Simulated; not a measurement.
# A test for a periodic distortion in a T-TiS2 monolayer in a cell of 3 units, part 3 of 4

Does a charge-density wave form in a T-TiS2 monolayer in a cell of 3 units, and how would photoemission show it?

DFT, PBE, plane-wave PAW, default files, scalar-relativistic.

So far. Step 2 (The plain sheet): The DOS rests on a finite mesh, so a small value at the Fermi level is uncertain. At the Fermi level the DOS is 0.41 states/eV a cell, and on the broadened curves Ti 3d holds 67 % of the total there.

**4. Effective bands (continued)**

This run's widths, added to any smearing of the DOS itself: Gaussian 0.35 eV, Lorentzian 0.05 eV plus 0.08 an eV of depth. The intensity by binding energy, zero at the Fermi level; values in % of the maximum within 13 eV:

```
binding energy (eV)  21.2 eV  150 eV  1486.7 eV  5414.7 eV  9251.7 eV
                 -1    0.863   0.881      0.628      0.342      0.303
                  0     5.11    5.34       2.33      0.874      0.683
                  1     40.6    35.5       20.8       5.98       3.85
                  2     56.6    51.8       30.1       10.3       7.56
                  3     84.1    83.4       38.3       12.5       9.04
                  4     64.0    60.3       35.7       14.3       11.4
                  5     19.5    18.8       11.6       5.43       4.68
                  6     2.70    2.89       2.35       1.49       1.38
                  7     1.06    1.46       1.83       1.49       1.45
                  8    0.597    1.25       2.25       2.07       2.04
                  9    0.388    1.55       3.55       3.43       3.42
                 10    0.274    2.78       7.25       7.17       7.16
                 11        -    8.60       23.7       23.7       23.7
                 12        -    35.1       98.1       98.1       98.1
                 13        -    15.3       44.7       45.1       45.2
                 14        -    4.54       13.2       13.4       13.4
                 15        -    1.74       4.89       4.90       4.91
```

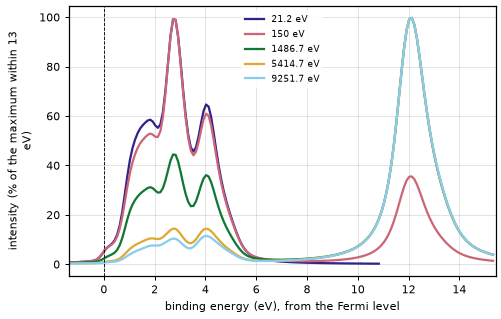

Intensity, plotted against binding energy.

Maxima picked by a test of local sharpness, so broad peaks and shoulders can be missing; peaks within 0.45 eV of a curve's cut are left out. Valence peaks, by row:

```
photon energy (eV)  binding energy (eV)  height (% of the maximum within 13 eV)  main shell  its share (%)
              21.2                 4.05                                   64.89        S 3p           77.9
              21.2                 2.75                                     100        S 3p          64.48
              21.2                  1.8                                   58.55        S 3p           83.3
               150                 12.1                                   35.65        S 3s          84.97
               150                 4.05                                   61.13        S 3p          65.66
               150                 2.75                                     100        S 3p           51.2
               150                 1.85                                   52.89        S 3p          72.85
              1487                 12.1                                     100        S 3s          97.93
              1487                 4.05                                   36.17        S 3p          74.54
              1487                 2.75                                   44.73        S 3p          76.89
              1487                  1.8                                   31.17        S 3p          83.45
              5415                 12.1                                     100        S 3s          98.31
              5415                 4.05                                   14.44        S 3p          46.32
              5415                 2.75                                   14.46        S 3p          58.98
              9252                 12.1                                     100        S 3s          98.22
              9252                 4.05                                    11.5        S 3s          49.71
              9252                 2.75                                   10.41        S 3s          46.48
```

From the Fermi level. The planar mean, electrostatic potential by z:

```
z (Å)  planar mean, electrostatic potential (eV)
    0                                       5.76
    2                                       5.76
    4                                       5.76
    6                                       5.41
    8                                      -6.41
   10                                      -6.60
   12                                       5.50
   14                                       5.76
   16                                       5.76
```

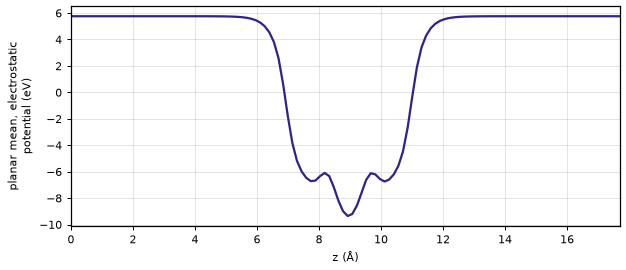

Planar mean, electrostatic potential against z.

The intensity has structure finer than the step of the table below, so its rows give means over 2 eV, whole bins alone (the curve runs from -15.4 to 1.38 eV). Peaks (eV: height): S K-beta -2.7: 99.8; S K-beta, E along x -2.7: 100; S K-beta, E along y -2.7: 100; S K-beta, E along z -2.8: 101; S L2,3 -12.1: 99.6.

Shapes are the site's partial DOS without matrix elements, which overweights lines from ligand s bands. The intensity by emission energy less the core level's binding energy, zero at the Fermi level; means over each step; values in % of the unpolarised maximum:

```
emission energy less the core level's binding energy (eV)  S K-beta  S K-beta, E along x  S K-beta, E along y  S K-beta, E along z  S L2,3  Ti L-alpha
                                                      -14     0.735                0.679                0.679                0.845    16.0        1.32
                                                      -12      1.37                 1.27                 1.27                 1.57    65.8        6.53
                                                      -10      1.29                 1.30                 1.30                 1.27    8.66        1.37
                                                       -8      2.55                 2.68                 2.68                 2.31    2.04       0.999
                                                       -6      12.3                 13.9                 13.9                 9.12    1.20        4.73
                                                       -4      68.5                 70.3                 70.3                 65.1    3.92        39.5
                                                       -2      85.1                 80.5                 80.5                 94.2    3.48        48.7
                                                        0      19.4                 17.6                 17.6                 22.8   0.434        6.62
```

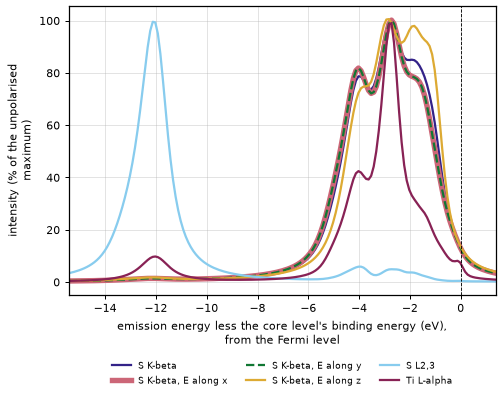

Intensity, plotted against emission energy less the core level's binding energy.

Sums over each group's atoms; left-over states aren't shared out by site. Site centres, by row:

```
  group  element  shell  occupied states  centre of occupied part (eV)  centre up to the window's top (eV)
layer 1        S     3s            5.378                        -11.61                              -11.53
layer 1        S     3p            13.38                        -2.872                              -2.448
layer 2       Ti     4s            1.745                        -9.047                              -8.251
layer 2       Ti     3d             8.16                        -3.726                             -0.5609
layer 3        S     3s            5.378                        -11.61                              -11.53
layer 3        S     3p            13.38                        -2.871                              -2.447
```

Window up to 2.6 eV. Shell moments, by row:

```
element  shell  occupied states an atom  centre of occupied part (eV)  rms width of occupied part (eV)  centre up to the window's top (eV)  rms width up to the window's top (eV)
      S     3s                    1.793                        -11.61                            2.309                              -11.53                                  2.499
      S     3p                    4.459                        -2.871                            1.407                              -2.448                                  1.829
     Ti     4s                   0.5815                        -9.047                            4.421                              -8.251                                  5.071
     Ti    4p*                   0.2172                        -3.881                            3.073                              -2.515                                  3.427
     Ti     3d                     2.72                        -3.726                            2.747                             -0.5609                                  2.925
```

Shapes are the site's partial DOS without matrix elements, which overweights lines from ligand s bands. Emission peaks, by row:

```
               line  energy (eV)  height (%)
           S K-beta           -4       78.89
           S K-beta        -2.75         100
S K-beta, E along x        -4.05       81.89
S K-beta, E along x        -2.75       100.2
S K-beta, E along y        -4.05       81.89
S K-beta, E along y        -2.75       100.2
S K-beta, E along z        -2.85       100.8
S K-beta, E along z        -1.85       98.11
             S L2,3        -12.1         100
             S L2,3        -3.95       5.927
         Ti L-alpha       -12.05       9.784
         Ti L-alpha           -4       42.45
         Ti L-alpha        -2.75         100
```

Table of broadened DOS, unweighted empty DOS by E, zero at the Fermi level; read off at these points:

```
E (eV)  broadened DOS, unweighted empty DOS (states/eV/cell)
 -0.93                                                1.6e-5
 -0.72                                                7.7e-4
 -0.53                                                0.0168
 -0.23                                                 0.417
 -0.03                                                  1.56
  0.17                                                  3.55
  0.38                                                  5.70
  0.68                                                  7.20
  0.88                                                  6.89
  1.07                                                  7.79
  1.27                                                  11.3
  1.57                                                  15.1
  1.77                                                  11.7
  1.98                                                  5.80
```

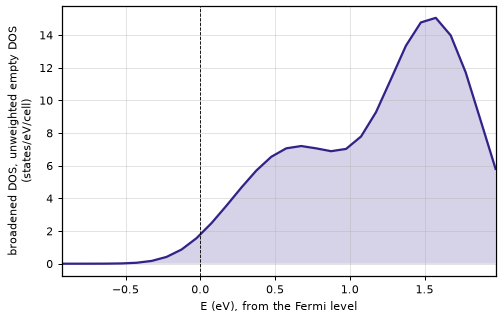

Broadened DOS, unweighted empty DOS, plotted against E.

Recipe: projected DOS times atomic cross section and asymmetry factor (linear light, 30° from the polarisation), occupied states only, Fermi edge at 77 K, a Lorentzian width of 0.05 eV growing by 0.08 eV per eV of binding energy, and a resolution of 0.35 eV. Each atom is damped by exp[−depth/(λ cos θ)], θ = 30° from the normal, λ from the universal curve. Curves are cut 10 eV under the photon energy, above any shell that the free atom's threshold puts out of reach, or at the lower edge of the window: 10.9 eV at 21.2 eV, 15.4 eV at 150 eV, 15.4 eV at 1486.7 eV, 15.4 eV at 5414.7 eV and 15.4 eV at 9251.7 eV. A star in tables and legends marks shells that hold the states left over by the projection (0.9 % of the filled ones), a stand-in for orbitals that the files don't project on. Matrix elements of the solid and inelastic losses aren't modelled, nor non-dipole terms, which matter above 3 keV.

Share of each shell in the spectrum's area (%), by photon energy:

```
shell  21.2 eV  150 eV  1486.7 eV  5414.7 eV  9251.7 eV
 S 3s      0.0    20.7       63.4       85.2       89.1
 S 3p     74.9    49.0       31.2       10.3        6.0
Ti 4s      0.2     0.6        2.4        4.1        4.7
Ti 3d     24.9    29.6        2.9        0.4        0.1
```

Cross sections used, in Mb an electron:

```
shell  21.2 eV  150 eV  1486.7 eV  5414.7 eV  9251.7 eV
 S 3s        -   0.067     9.8e-4     4.3e-5     1.0e-5
 S 3p      1.1   0.071     2.5e-4     3.5e-6     5.0e-7
Ti 4s    0.081   0.013     2.3e-4     1.3e-5     3.3e-6
Ti 3d      2.5    0.16     9.2e-5     4.4e-7     4.2e-8
```

States with weight above 0.08 nearest the zero at K of the zone, within the window kept, -4.0 to 1.2 eV (levels that the program groups as degenerate share a row):

```
E (eV)  weight, total
 -2.66           0.50
 -2.66           0.50
 -2.42           0.50
 -2.42           0.50
 -2.42           0.50
 -2.42           0.50
  1.09           0.50
  1.09           0.50
```

States with weight above 0.08 nearest the zero at Γ of the zone, within the window kept, -4.0 to 1.2 eV (levels that the program groups as degenerate share a row):

```
E (eV)  weight, total
 -2.80           1.00
 -2.80           1.00
 -1.44           1.00
 -0.01           1.00
 -0.01           1.00
  0.41           1.00
  0.41           1.00
  1.05           1.00
```

States with weight above 0.08 nearest the zero at M of the zone, within the window kept, -4.0 to 1.2 eV (levels that the program groups as degenerate share a row):

```
E (eV)  weight, total
 -2.86           1.00
 -2.75           1.00
 -1.95           1.00
 -1.42           1.00
  0.04           1.00
```

The largest force component on a free atom is 0.007 eV/Å, so the atoms are at rest for these settings too. At the Fermi level the DOS is 1.52 states/eV a cell, and on the broadened curves Ti 3d holds 71 % of the total there.

Run time: 75 s on 4 threads of Arm Neoverse V2, shared host (SCF, states at listed k-points, fields at the nuclei and DOS, PBE, TiS2, 9 atoms, k-mesh 12×12×1, cutoff 420 eV).

(Part 3 of 4 ends here.)

[Logs are printed without paths, hosts, clocks, repeated set-up lines and the standing remarks that a program may print on its own settings, such as how far it seeks lower states.]

[Hosts, paths, dates, database ids (printed as entryN), source tags and the programs' standing remarks are cut or masked in the printed files.]

[Maps of the electrostatic potential energy from the program leave out the sawtooth potential of an applied field or a dipole correction, so their vacuum need not be flat; work functions include it.]
